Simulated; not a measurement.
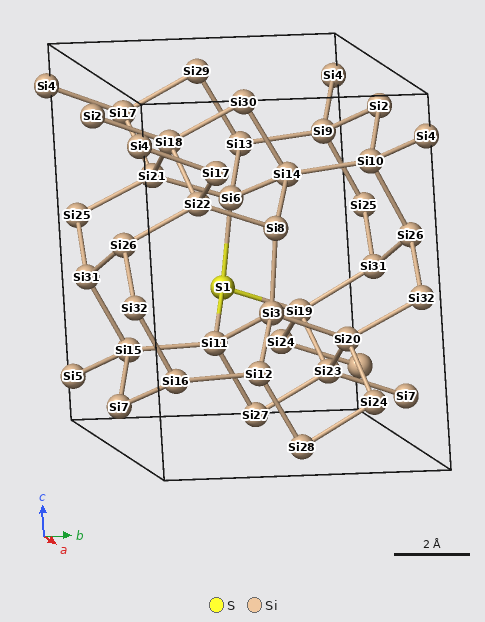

**Figure 1.** The structure as given in the input (ball-and-stick view of the cell of the calculation, seen slightly off an axis; atoms are numbered from 1 in the order of the input). An atom can appear more than once, as a periodic image. Near neighbours in the periodic cell (some may lie outside the picture): S has 4 Si at 2.31 to 2.53 Å; Si has 4 Si at 2.31 to 2.41 Å; Si has 1 S at 2.31 to 2.53 Å and 3 Si at 2.31 to 2.40 Å.

## Single-point calculation, with input and output: Si$_{31}$S (charge +1) (part 1 of 2)

The run: single-point calculation of Si$_{31}$S (defect cell, 32 atoms in the cell, total charge +1). Method and program: DFT PBE, scalar-relativistic, plane waves, PAW, spin-polarised.

The structure derives from a Materials Project entry. Figures and captions count atoms from 1; the log counts them from 0 in places.

**Input**
```yaml
crystal:
  lattice:
    - [-1.0e-06, -7.691861, 0.0]
    - [6.1674, 1.922965, 6.288814]
    - [-7.661131, 1.922965, 6.288814]
  atoms:
    - { symbol: S, position: [0.2055739685, 0.4915957546, 0.3718331021], spin: 0.2 }
    - { symbol: Si, position: [0.4692467506, 0.9941008441, 0.8838663479] }
    - { symbol: Si, position: [0.719241459, 0.4966965738, 0.3864049284] }
    - { symbol: Si, position: [0.971501928, 0.9950096306, 0.8839921843] }
    - { symbol: Si, position: [0.0329261293, 0.0059428831, 0.1212479044] }
    - { symbol: Si, position: [0.292308814, 0.5125818412, 0.6229325968], spin: 0.2 }
    - { symbol: Si, position: [0.5316522312, 0.0049176729, 0.1213062178] }
    - { symbol: Si, position: [0.7878855279, 0.5082007105, 0.6223992097] }
    - { symbol: Si, position: [0.1649438425, 0.8879691488, 0.7695210944] }
    - { symbol: Si, position: [0.667306224, 0.8898659006, 0.7710200242] }
    - { symbol: Si, position: [0.4265250078, 0.3836865343, 0.2615593134], spin: 0.2 }
    - { symbol: Si, position: [0.8951450519, 0.3864305403, 0.2565495198], spin: 0.2 }
    - { symbol: Si, position: [0.092631137, 0.6179559491, 0.7322508375] }
    - { symbol: Si, position: [0.5918677923, 0.620918889, 0.7312199867] }
    - { symbol: Si, position: [0.3370907363, 0.1104326805, 0.2372383061] }
    - { symbol: Si, position: [0.8369156378, 0.1132158075, 0.234432258] }
    - { symbol: Si, position: [0.0165738639, 0.2418887037, 0.8126713123] }
    - { symbol: Si, position: [0.513690488, 0.2418974372, 0.8145055878] }
    - { symbol: Si, position: [0.2571501819, 0.7383492306, 0.3100614085], spin: 0.2 }
    - { symbol: Si, position: [0.7627243901, 0.7419239801, 0.3175781896] }
    - { symbol: Si, position: [0.2385866507, 0.2610172071, 0.6808350644] }
    - { symbol: Si, position: [0.7369064889, 0.2590026303, 0.6859282226] }
    - { symbol: Si, position: [0.4853085124, 0.7542452182, 0.186982717] }
    - { symbol: Si, position: [0.9785009074, 0.7544512432, 0.1835916408] }
    - { symbol: Si, position: [0.1461029253, 0.0194687524, 0.5673815732] }
    - { symbol: Si, position: [0.6475888251, 0.0195941478, 0.5683177924] }
    - { symbol: Si, position: [0.3958847982, 0.5199593503, 0.0634069614] }
    - { symbol: Si, position: [0.8924624324, 0.5204353335, 0.0578956035] }
    - { symbol: Si, position: [0.1050911613, 0.4800944462, 0.9307564322] }
    - { symbol: Si, position: [0.5983727822, 0.4824533466, 0.9288405631] }
    - { symbol: Si, position: [0.3536853921, 0.9751088371, 0.4379756814] }
    - { symbol: Si, position: [0.8539199679, 0.9809478653, 0.4357006392] }
magnetization:
  spin_polarized: true
total_charge: 1
basis:
  ecutwfc: 420
  fft_grid_basis: typed
kpoints:
  mp_grid: { grid: [2, 2, 1] }
hamiltonian:
  xc: pbe
  pseudopotentials: { kind: paw }
scf:
  occupations: { method: gaussian, width: 0.05 }
output:
  forces: true
  stress: false
  eigenvalues: true
  bader: true
  write_density: true
  volumetric_format: npy
  populations: true
```

Command:
```bash
dft run input.yaml --threads 4 --pin off --max-ram 10240MiB --backend cpu --events-out ev --progress --plain --runs-dir out
```

**Log**
```
Engine: dft, x86_64-unknown-linux-gnu
Pseudopotentials: kind: paw
Pseudopotential: S, paw, valence charge 6, recommended cutoff 420 eV (normal), S.paw
Pseudopotential: Si, paw, valence charge 4, recommended cutoff 420 eV (normal), Si.paw
Functional definition: PBE
  parameter kappa = 0.804
  parameter beta = 0.06672455060314922
  exchange = pbe_x(kappa = kappa, mu = beta*pi^2/3)
  correlation = pbe_c(beta = beta)
Crystal: 32 atoms, lattice volume = 668.923 Å³
Basis set: ecut = 420 eV, 13067 PW (Γ), exchange–correlation on 108×128×144 points (8 copies of the dense FFT grid, shifted against one another)
Bands: 97, of which v1, the nominal top of the filled ones, is band 65 counted from 1 (64 counted from 0)
Symmetry: 1 space group operations
Space group: P1 (ITA 1), of the structure as read, at distance tolerance 8.7e-5 Å
Magnetic group: BNS 1.1 (UNI 1), of the structure as read, at distance tolerance 8.7e-5 Å
k-points: 4
Non-local potential: S, projectors of the file, l = 0: 2, l = 1: 2, l = 2: 2
Non-local potential: Si, projectors of the file, l = 0: 2, l = 1: 2, l = 2: 2
PAW form: soft (Blöchl's): semilocal exchange-correlation on the pseudo side does not see the compensation charge
PAW one-centre angular grid: S, 110 points (default); XC on 64 Gauss nodes
PAW one-centre angular grid: Si, 110 points (default); XC on 64 Gauss nodes
Initial density: superposition of atomic densities (chi_scale 0.1, normalization cell, long waves kept (reshape's long-wave potential 0.23 eV rms))
Starting moments: Σ|m| = 1 μB on 5 of 32 sites
Initial wavefunctions: pseudopotential atomic-orbital guess
Functional: x = pbe(κ = 0.804, μ = 0.2195149727645171), c = pbe(β = 0.06672455060314922)
SCF iter   1: F=—  HF=-20621.453366 eV  |F-HF|=—  |Δ(HF+E_count)|=         —  Δρ=2.48e-2 (↑2.48e-2 ↓2.41e-2)  dr2=3.21e1  dr2_m=2.02e-2  M=0.150 μB ∫|m|=0.255 μB  β_m=0.30  ethr=3.10e-3  ⟨swp⟩=6.5  Hψ=3796  notcnv=0  defer=48
preconditioner: auto → Kerker (q_TF=auto, 2.074 Å⁻¹)  [metal: Δε(μ)=0.012 eV  Ē_g=8.025 eV  σ=0.050 eV  W_gap=0.13  n_scr=106 (ndim 8)  ℏωp=16.3 eV  f_vac=0.000  D(μ)=10.12/eV (n_scr^D=50)]
spin=Collinear: Kerker preconditioning applied to the charge; magnetization (m = ρ↑ − ρ↓) channel mixes plain (no charge-response kernel on spin).
SCF iter   2: F=—  HF=-20618.712008 eV  |F-HF|=—  |Δ(HF+E_count)|=    2.74e0  Δρ=1.87e-2 (↑1.87e-2 ↓1.83e-2)  dr2=1.90e1  dr2_m=9.57e-3  M=0.204 μB ∫|m|=0.275 μB  β_m=0.30  ethr=3.10e-3  ⟨swp⟩=1.2  Hψ=898  notcnv=0  defer=95
SCF iter   3: F=—  HF=-20614.801723 eV  |F-HF|=—  |Δ(HF+E_count)|=    3.91e0  Δρ=5.09e-3 (↑4.50e-3 ↓5.09e-3)  dr2=1.09e0  dr2_m=6.22e-3  M=0.000 μB ∫|m|=0.141 μB  β_m=0.30  ethr=3.10e-3  ⟨swp⟩=4.0  Hψ=2090  notcnv=0  defer=218
SCF iter   4: F=—  HF=-20614.645350 eV  |F-HF|=—  |Δ(HF+E_count)|=   1.56e-1  Δρ=3.11e-3 (↑2.73e-3 ↓3.11e-3)  dr2=4.11e-1  dr2_m=3.41e-3  M=0.000 μB ∫|m|=0.107 μB  β_m=0.30  ethr=8.47e-4  ⟨swp⟩=2.0  Hψ=1078  notcnv=0  defer=218
SCF iter   5: F=—  HF=-20614.651645 eV  |F-HF|=—  |Δ(HF+E_count)|=   6.29e-3  Δρ=1.73e-3 (↑1.73e-3 ↓1.61e-3)  dr2=1.31e-1  dr2_m=1.81e-3  M=0.000 μB ∫|m|=0.083 μB  β_m=0.30  ethr=3.19e-4  ⟨swp⟩=2.8  Hψ=1134  notcnv=0  defer=219
SCF iter   6: F=—  HF=-20614.683891 eV  |F-HF|=—  |Δ(HF+E_count)|=   3.22e-2  Δρ=1.05e-3 (↑9.74e-4 ↓1.05e-3)  dr2=3.03e-2  dr2_m=9.81e-4  M=0.000 μB ∫|m|=0.065 μB  β_m=0.30  ethr=1.01e-4  ⟨swp⟩=3.9  Hψ=1165  notcnv=0  defer=219
SCF iter   7: F=—  HF=-20614.684165 eV  |F-HF|=—  |Δ(HF+E_count)|=   2.74e-4  Δρ=4.93e-4 (↑4.93e-4 ↓4.02e-4)  dr2=6.25e-3  dr2_m=5.39e-4  M=0.000 μB ∫|m|=0.051 μB  β_m=0.30  ethr=2.35e-5  ⟨swp⟩=2.5  Hψ=1237  notcnv=0  defer=219
Mixer restart at iter 7: flushing history
spin-set hold released at iteration 7 (site moments contracting): the magnetisation degrees of freedom join the quasi-Newton model from the next iteration; the mixer history was flushed
SCF iter   8: F=—  HF=-20614.685368 eV  |F-HF|=—  |Δ(HF+E_count)|=   1.20e-3  Δρ=3.77e-4 (↑3.77e-4 ↓3.09e-4)  dr2=4.33e-3  dr2_m=2.94e-4  M=0.000 μB ∫|m|=0.040 μB  β_m=0.65  ethr=4.84e-6  ⟨swp⟩=1.0  Hψ=555  notcnv=0  defer=219
SCF iter   9: F=—  HF=-20614.688463 eV  |F-HF|=—  |Δ(HF+E_count)|=   3.10e-3  Δρ=7.43e-5 (↑6.72e-5 ↓7.43e-5)  dr2=5.41e-4  dr2_m=2.81e-6  M=-0.000 μB ∫|m|=0.005 μB  β_m=0.82  ethr=3.36e-6  ⟨swp⟩=2.0  Hψ=997  notcnv=0  defer=219
SCF iter  10: F=—  HF=-20614.688719 eV  |F-HF|=—  |Δ(HF+E_count)|=   2.56e-4  Δρ=2.53e-5 (↑2.21e-5 ↓2.53e-5)  dr2=8.99e-5  dr2_m=6.67e-7  M=-0.000 μB ∫|m|=0.002 μB  β_m=0.91  ethr=4.20e-7  ⟨swp⟩=2.0  Hψ=1009  notcnv=0  defer=219
SCF iter  11: F=—  HF=-20614.688622 eV  |F-HF|=—  |Δ(HF+E_count)|=   9.68e-5  Δρ=1.12e-5 (↑1.12e-5 ↓1.07e-5)  dr2=9.42e-6  dr2_m=1.64e-7  M=-0.000 μB ∫|m|=0.001 μB  β_m=0.96  ethr=6.97e-8  ⟨swp⟩=2.0  Hψ=888  notcnv=0  defer=219
SCF iter  12: F=—  HF=-20614.688624 eV  |F-HF|=—  |Δ(HF+E_count)|=   2.19e-6  Δρ=2.76e-6 (↑2.76e-6 ↓2.34e-6)  dr2=7.08e-7  dr2_m=3.73e-9  M=0.000 μB ∫|m|=0.000 μB  β_m=0.98  ethr=7.30e-9  ⟨swp⟩=2.0  Hψ=1070  notcnv=0  defer=219
SCF iter  13: F=—  HF=-20614.688625 eV  |F-HF|=—  |Δ(HF+E_count)|=   1.44e-7  Δρ=1.15e-6 (↑1.06e-6 ↓1.15e-6)  dr2=1.21e-7  dr2_m=6.76e-10  M=0.000 μB ∫|m|=0.000 μB  β_m=0.99  ethr=5.49e-10  ⟨swp⟩=2.0  Hψ=973  notcnv=0  defer=219
SCF iter  14: F=-20614.688625 eV  HF=-20614.688625 eV  |F-HF|=3.86e-9  |Δ(HF+E_count)|=   1.63e-8  Δρ=4.40e-7 (↑3.98e-7 ↓4.40e-7)  dr2=1.74e-8  dr2_m=5.96e-11  M=0.000 μB ∫|m|=0.000 μB  ethr=7.75e-11  ⟨swp⟩=15.2  Hψ=5095  notcnv=0
SCF 1 converged in 14 iterations: F = -20614.688625 eV  dr2 = 1.74e-8
  greatest PAW one-centre occupation: 0.870 electrons in one spin orbital (limit 2), on the S atom at site 0 (counted from 0), in its partial waves of l = 0
```

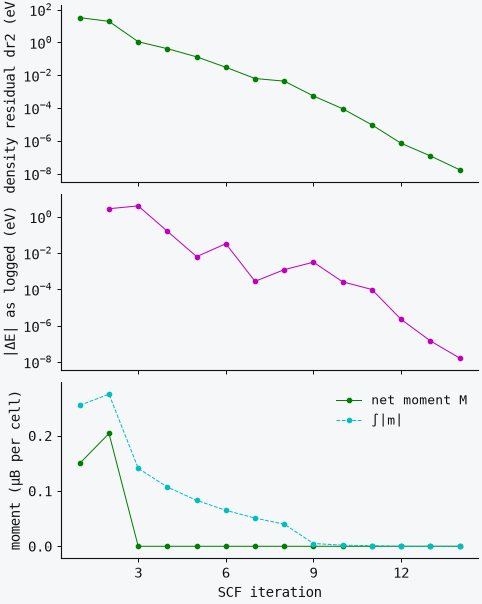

**Figure 2.** Convergence of the self-consistent field: density residual dr2, size of the energy change and magnetic moment against the SCF iteration. The residual falls at every step. The net moment goes from 0.1 to 0.0 μB per cell, and ∫|m| falls to zero.

```
WARN: the starting moments were not kept: the SCF closed with an absolute magnetisation of 2.9e-5 μB, where they sum to 1 μB in size (5 sites). That is at most 0.1 of that sum. Measured as dr2_m measures the in/out step, that magnetisation stands 1.0e-11 eV from none, at or under the dr2_threshold of 1.0e-7 eV: it is no larger than a step whose dr2_m would equal this threshold. The system may hold no moment; this SCF shows only that its start led to no more than that. To try another start: raise the starting moments (crystal.atoms[].spin, magnetization.per_species, magnetization.initial_magnetization, or on a non-collinear deck that types none of these the spinor_matrix: blocks that start its atoms; where the total moment is fixed, keep their sum and leave initial_magnetization as it is; typed ones take the place of any that the run laid by itself, positive ones on a crystal's lanthanoids without a Hubbard term where scf.initial_density.shell_occupations: [] is typed) or, if the notice of its spin-set hold's release reads "site moments contracting" or "site moments show no strong build", lengthen the hold (scf.mixing.spin_hold: { on: { confirm: 4 } }). Each may lead to a state that holds a moment. A second SCF, from the converged charge density, with the starting moments and any scf.initial_density.shell_occupations laid on it anew, would have followed, and was not run: the deck does not ask for one (magnetization.retry_lost_moments is false, the default). To let it run, set magnetization.retry_lost_moments: true and run the deck again, where that key's refused combinations let it; where memory then withholds it, that run's warning says so.
SCF converged after 14 iterations
Magnetization: 0.0000 μB (64.5000 up, 64.5000 down)
Absolute magnetization: 0.0000 μB (∫|ρ↑−ρ↓|, with the PAW one-centre terms)
Spin contamination: 0.0000 ħ² per cell (⟨S²⟩ above its minimum at these occupations)
Per-site moments (μB) at R_I (Å): [(-1.1970331082222625e-6, 0.9528020753528457), (2.290427590010861e-8, 0.9675168878998618), (-8.399813585797949e-7, 0.9577716352968341), (-6.03168439594555e-8, 0.9673477157546098), (1.338535898001085e-7, 0.9673477157546098), (9.055009918858626e-7, 0.962549771055117), (-1.5593566768124438e-8, 0.9681187306661226), (2.568277089413613e-7, 0.962336682081436), (1.0062368015295788e-7, 0.979569081376792), (1.0517221593857973e-7, 0.9764097901217998), (1.140197845683771e-6, 0.9694889142336837), (8.724104199188251e-7, 0.982479598864003), (-5.450496380602126e-7, 0.9785596385085649), (-5.472743479658898e-7, 0.962549771055117), (-3.2227690649414324e-7, 0.9806538934200417), (-3.7576814617432825e-7, 0.982547213678508), (4.104032065993851e-8, 0.9531441214961538), (5.682716443353417e-8, 0.9542356224221059), (6.455460062096533e-7, 0.9528020753528457), (2.3088076848903698e-7, 0.9538017258660391), (-3.9893771624008595e-7, 0.9559094028411582), (1.9963623183355417e-9, 0.9560960644492505), (-2.6551260760882566e-7, 0.9508166579392493), (-2.641437382305094e-7, 0.9540219809632746), (1.4742353475997886e-7, 0.9559094028411582), (1.1070300442208874e-7, 0.9560960644492505), (-3.713448007975466e-7, 0.9508166579392493), (-2.919354588943511e-7, 0.9540219809632746), (1.2888928244167776e-7, 0.9531441214961538), (3.211029072827058e-8, 0.9542356224221059), (-4.450013604314305e-7, 0.9618327649055607), (6.158803744117837e-8, 0.9557942607028835)]
Free energy (F): -20614.688625 eV
Harris-Foulkes:  -20614.688625 eV  (|F-HF|=3.86e-9)
Internal energy: -20614.688624 eV  (E = F + TS)
E sigma→0 (E₀):  -20614.688624 eV
Entropy (-TS):   -0.000000 eV (-0.000 meV/atom)
Fermi energy:    6.115737 eV
--- Per-component energies (eV) ---
  E_band       = 79.686216
  E_kinetic    = 1343.887020
  E_local      = -1266.711330  (includes V_loc(G=0)·N_el)
  E_nonlocal   = 829.188535
  E_hartree    = 387.910253
  E_xc         = -1796.664839
  E_vxc        = -1521.738985  (∫ρ·V_xc dr)
  E_paw        = -16495.366825  (= ΣΔE_a)
  E_vpaw       = -80.762084  (= ΣTr[D̂ρ^β])
  E_aug_tail   = 0.000191  (compensation charges beyond the density's cutoff)
  E_ewald      = -3616.931630
  E_smearing   = -0.000000  (= −TS)
  E_closure    = 0.000000  (closes the sum)
  E_deformation_potential = 12.007889  (in the stress; not in F)
  Σ components = -20614.688625   (vs F -20614.688625, Δ=0.00e0)
```

Timing: a run of the calculation behind this (32 atoms in its input) needed 84 s on 4 threads of AMD EPYC 9R45 (Zen 5), with a peak memory of 1.9 GiB. The host was shared, so the time is rough. The program was a development build.
